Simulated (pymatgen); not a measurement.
# Mo₅Si₃ with part of its Si replaced by Ge

Mo₅Si₃, hexagonal, space group P6₃/mcm (No. 193), a = 7.320 Å and c = 5.068 Å (computed by DFT). Kinematic patterns for neutrons of 1.1545 Å, with 50 % of the Si atoms replaced at random by Ge. Each pattern is scaled to its strongest line.

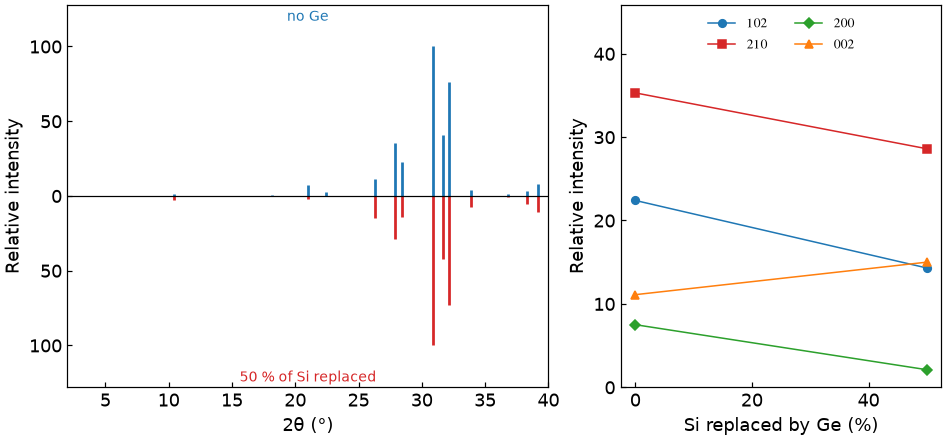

(102) at 28.40° changes most, from 22 % of the strongest line to 14 %. For neutrons Si has a scattering length of 4.1 fm and Ge one of 8.2 fm, so the site's average goes to 6.2 fm. The cell was kept fixed, so the lines stay where they are; in a real solid solution the lattice constants would change too and shift them.

Measured cost of the runs behind these results (pymatgen, neutron powder pattern, Si3Mo5): 2 runs, 1.5 s each, on 1 thread of Arm Neoverse V1, shared host.
